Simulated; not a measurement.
# Nb_C (−1) in a 128-atom cell of C (Fd-3m), part 2 of 2

How does the lattice of C (Fd-3m) respond to Nb_C at charge −1, and which states lie at the filling edge? The model is a cell of 128 host atoms with 1 C taken out and 1 Nb put in.

Plane-wave PAW DFT, PBEsol; relaxation and single points of a defect supercell at fixed charge in a uniform background.

So far: Starting point; Geometry, PBEsol.

## Step 3: Levels and charges at this geometry

Level of this step: plane-wave PAW DFT, PBEsol; single point of a charged defect supercell on the structure relaxed with PBEsol; PAW set soft_1.

The relaxed structure is kept and the sampling changed to a 2×2×2 shifted mesh. This run also reports how far each state near the gap is spread.

The sampling is now a 2×2×2 shifted mesh.

The input, qm1.point/input.yaml:

```yaml
crystal:
  checkpoint: "../qm1.relax_smeared.run"
  host: checkpoint
total_charge: -1
basis:
  ecutwfc: 420
  xc_grid: 2
hamiltonian:
  xc: pbesol
  pseudopotentials: { kind: paw, paw: { folder: soft_1 }, xc_functional: pbe }
kpoints:
  mp_grid: { grid: [2, 2, 2], shift: [0.5, 0.5, 0.5] }
scf:
  occupations: { method: fermi_dirac, width: 0.01 }
  max_iter: 60
output:
  forces: true
  eigenvalues: true
  charged_corrections:
    epsilon: 5.87
    static_epsilon: 5.87
    defect_position: [0.5, 0.5, 0.5]
  eigenstates: { localisation: true }
  populations: true
  band_densities: [{ bands: [v1, v1] }, { bands: [c1, c1] }]
  write_density: true
  write_potential: true
  volumetric_format: npy
  elf: true
checkpoint:
  read: "../qm1.relax_smeared.run"
  write: "../qm1.point.run"
  compress: false
  write_wavefunctions: false
  write_every: 100000
```

Started as:

```console
$ dft run input.yaml --threads 4 --pin off --max-ram 15073MiB --backend cpu --events-out ev --progress --plain --runs-dir out
```

Numbers of over 12 decimals in the logs are rounded to 6 here.

Output:

```text
[...]
crystal.checkpoint: the structure is that of <dir>, a `relax` run, at its step 6: its result, under pbesol at a charge of -1 e; 128 atoms read, 0 with a starting moment; crystal.structure_sha256 for this input is
[...]
Crystal: 128 atoms, lattice volume = 718.100 Å³
Basis set: ecut = 420 eV, 14163 PW (Γ), exchange–correlation on 144×144×144 points (8 copies of the dense FFT grid, shifted against one another)
Bands: 389, of which v1, the nominal top of the filled ones, is band 261 counted from 1 (260 counted from 0)
Symmetry: 1 space group operations
[...]
k-points: 4 of 8 (time reversal used)
[...]
Stability of the state it starts from, as read at its close in the unpolarized treatment: not read negative (Ritz values of 1 − χ₀K, real part plus size of imaginary part, from 1.2 to 1.3, by its mixing steps under no symmetry)
[...]
iter 1 solved again at ethr=6.27e-6 eV; its pass at ethr=3.10e-3 eV (dr2=3.27e-2 eV) is discarded
[...]
SCF iter   8: F=-35791.682139 eV  HF=-35791.682139 eV  |F-HF|=2.05e-8  |Δ(HF+E_count)|=   4.36e-8  Δρ=2.62e-6  dr2=3.47e-8  ethr=1.92e-11  ⟨swp⟩=12.2  Hψ=8222  notcnv=0
SCF 1 converged in 8 iterations: F = -35791.682139 eV  dr2 = 3.47e-8
[...]
SCF converged after 8 iterations
Free energy (F): -35791.682139 eV
[...]
Internal energy: -35791.672567 eV  (E = F + TS)
E sigma→0 (E₀):  -35791.677353 eV
Entropy (-TS):   -0.009572 eV (-0.075 meV/atom)
Fermi energy:    17.280340 eV
[...]
--- Forces (eV/Å), atoms counted from 1 ---
  atom   1  C      0.03204457     0.03100156     0.03228571
  atom   2  C     -0.03353231    -0.02998511    -0.03098997
  [... 51 atoms left out ...]
  atom  54  C     -0.32894161    -0.04566613    -0.03864100
  atom  55  C      0.18701694    -0.05965740    -0.07766924
  [... 5 atoms left out ...]
  atom  61  C      0.18684852    -0.07827396    -0.06039589
  [... 16 atoms left out ...]
  atom  78  C     -0.03869896    -0.32843824    -0.03715849
  [... 5 atoms left out ...]
  atom  84  C     -0.03613262    -0.03905302    -0.32811256
  atom  85  Nb     0.34395065     0.33295328     0.33538963
  atom  86  C     -0.11996716    -0.10639953    -0.12128382
  atom  87  C      0.05455179     0.05454444    -0.04054304
  [... 5 atoms left out ...]
  atom  93  C      0.05075623    -0.04672114     0.05623431
  [... 23 atoms left out ...]
  atom 117  C     -0.04276099     0.05667998     0.06200445
  [... 11 atoms left out ...]
  max |Σ_I F_I| component: 2.18e-5 eV/Å
--- Charged-cell corrections in eV (Makov–Payne, q = -1.000 e, ε = 5.870) ---
[...]
E_corr1          = +0.395605  (monopole, q²α_M/2εL)
[...]
--- Band table (eV) ---
[...]
[... further k-points left out ...]
--- Löwdin populations: 128 sites ---
  site symbol       q [e]
     0      C      3.9924
     1      C      3.9928
  [... 51 atoms left out ...]
    53      C      4.1518
    54      C      3.9929
  [... 5 atoms left out ...]
    60      C      3.9929
  [... 16 atoms left out ...]
    77      C      4.1514
  [... 5 atoms left out ...]
    83      C      4.1514
    84     Nb     12.5779
    85      C      4.1560
    86      C      3.9926
  [... 5 atoms left out ...]
    92      C      3.9925
  [... 23 atoms left out ...]
   116      C      3.9926
  [... 11 atoms left out ...]
  spilling = 0.003399 (of n_electrons = 522.000000)
--- Band densities, each state counted as filled ---
  window                                       electrons  max residual (eV)  cut levels
  bands: [v1, v1]                               2.000000             3.3e-9           1
  bands: [c1, c1]                               2.000000             2.9e-4           1
```

Run time: 81 s. Hardware: 4 threads of Intel Xeon 6975P-C (Granite Rapids), shared host; peak memory 5.2 GiB.

Reading the cycles: dr2 is the Hartree energy of the density residual (eV), the measure of convergence; HF is the Harris–Foulkes estimate of the energy, which meets the free energy F at convergence.

Under PBEsol at a 2×2×2 shifted mesh the largest force component on this structure is 0.34 eV/Å, so it isn't at rest in these settings.

States next to the filling edge at the first k-point, on the run's own zero (eigenstates.tsv). The participation number counts the atoms that a state is spread over, of 128; bands count from 0.

```csv
spin,band,energy (eV),occupation,participation,largest share on,share
both,256,13.667,2.00,13.5,Nb85,0.15
both,257,14.145,2.00,11.8,Nb85,0.19
both,258,14.149,2.00,11.6,Nb85,0.19
both,259,14.207,2.00,8.7,C86,0.29
both,260,17.199,2.00,4.4,Nb85,0.47
both,261,17.200,2.00,4.4,Nb85,0.47
both,262,18.325,0.00,115.0,Nb85,0.02
both,263,18.325,0.00,115.1,Nb85,0.02
both,264,18.395,0.00,112.4,C44,0.02
both,265,18.431,0.00,110.0,Nb85,0.03
both,266,18.432,0.00,109.3,Nb85,0.03
```

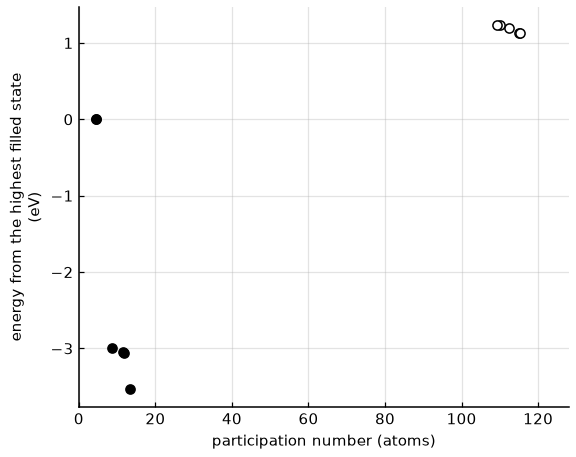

States next to the filling edge at the first k-point: energy against spread. Filled marks are occupied, open marks empty.

Löwdin populations of the atoms near the centre, and their excess over far atoms of the same element, which can also hold differences between inequivalent host sites (the log counts sites from 0):

```csv
atom,distance from the centre (Å),electrons,excess
Nb85,0.02,12.578,-
C86,1.87,4.156,0.163
C54,1.89,4.152,0.159
C84,1.89,4.151,0.159
C78,1.89,4.151,0.158
C87,2.57,3.993,0.000
C93,2.57,3.993,0.000
C117,2.57,3.993,0.000
```

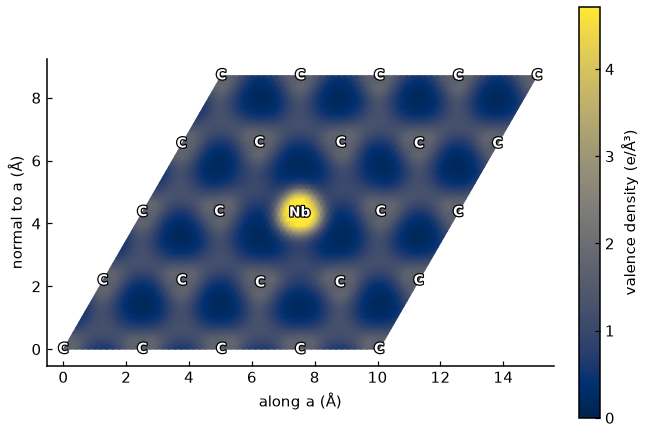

Valence density in the ac plane at fractional y = 0.500, through the centre, with atoms of C and Nb within 0.45 Å of it. It is the smooth field of the valence electrons, not physical close to the nuclei.

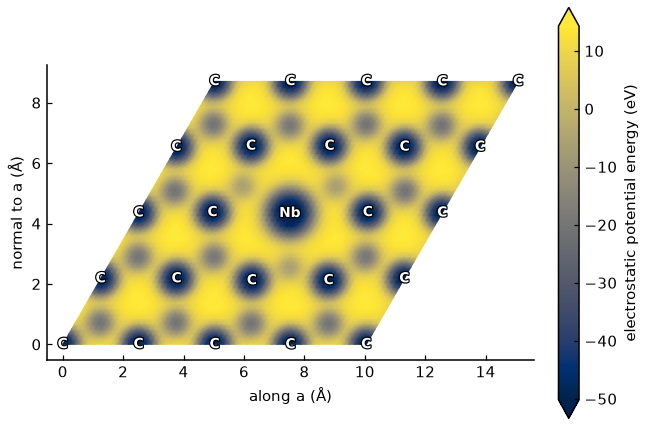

Electrostatic potential energy in the ac plane at fractional y = 0.500, through the centre, with atoms of C and Nb within 0.45 Å of it. With pseudopotentials it is smooth inside the atoms' cores, unlike the true potential.

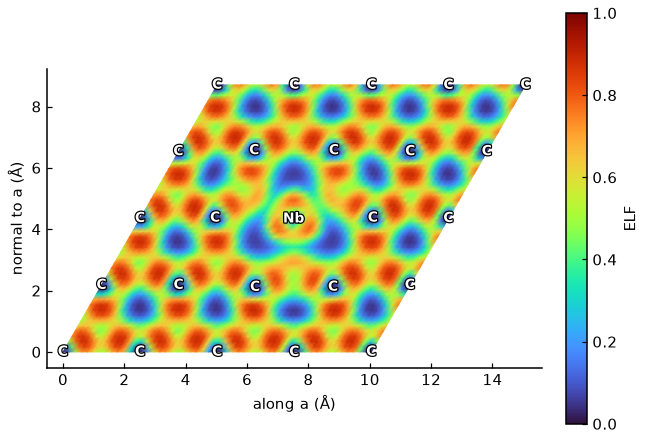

ELF in the ac plane at fractional y = 0.500, through the centre, with atoms of C and Nb within 0.45 Å of it. It is the smooth field of the valence electrons, not physical close to the nuclei.

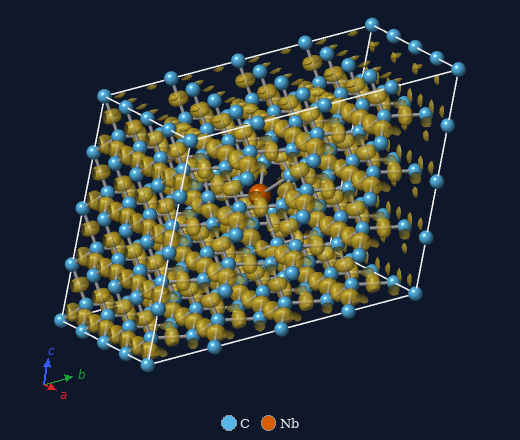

Surface of ELF = 0.85. Bonds to atoms that aren't drawn are left out.

From the caveats of place-levels on the PBEsol run of this state at a 2×2×2 shifted mesh, each cut to its opening words:

- charge −1: how wide its charge is, is not read beside other atoms or cores, and a band state would take no correction
- charge −1: its alignment with the host at atomic sites is doubtful: the mean over the far sites moves by +0.0634 eV from their farther parts to their nearer, more than [...]

## Step 4: Outcome

- charge: −1
- total moment: none, the run has no spin polarisation
- energy over the lowest state of this charge, uncorrected: 0.35 eV
- energy gained in the first finished relaxation of this state as set up: 24.93 eV, from the randomly displaced start
- largest displacement from the ideal sites: 0.35 Å
- neighbours of Nb85: C 1.88, C 1.88, C 1.88, C 1.89, C 2.56, C 2.56, C 2.56, C 2.57, C 2.57, C 2.57, C 2.57, C 2.57, C 2.57, C 2.58 Å
- correction by place-levels, image charge and alignment (PBEsol): -0.02 eV
- move of Nb85 off its site: 0.02 Å
- states at the filling edge: filled in part

At charge −1 the cell relaxes by 24.93 eV from its start (a figure that depends in part on that start) in its first finished relaxation; after the last one (PBEsol) atoms stand up to 0.35 Å from the ideal sites. place-levels (PBEsol) holds charge −1 at 2 μB (lowest) and 0 μB (0.34 eV over the lowest), and puts (0/−1) at 3.05 eV above the valence top, with a gap of 4.02 eV. Another run of this charge, with another spin or start, lies 0.35 eV lower under PBEsol at a 2×2×2 shifted mesh, so this is not the ground state. The energy fell by 24.926 eV from the randomly displaced start; against the sites as typed, C78 ends farthest off, by 0.35 Å, once the mean shift is taken out. Under PBEsol at a 2×2×2 shifted mesh, some levels at the filling edge are filled in part, under a smearing of 0.01 eV. Fixed occupations did not converge here, and a width of 0.01 eV did. Limits: PBEsol makes the gap too small and tends to spread out bound carriers; force components of up to 0.34 eV/Å remain in a run at the final settings.

[Logs are printed without paths, hosts, clocks, repeated set-up lines and the standing remarks that a program may print on its own settings, such as how far it seeks lower states.]

[Hosts, paths, dates, database ids (printed as entryN), source tags and the programs' standing remarks are cut or masked in the printed files.]

[A defect's name tells the site on which it was built; relaxed atoms can leave that site.]

[For some hosts the program warned that the k-mesh of the response run may be too coarse for force constants and the static dielectric constant; such warnings are not shown here.]
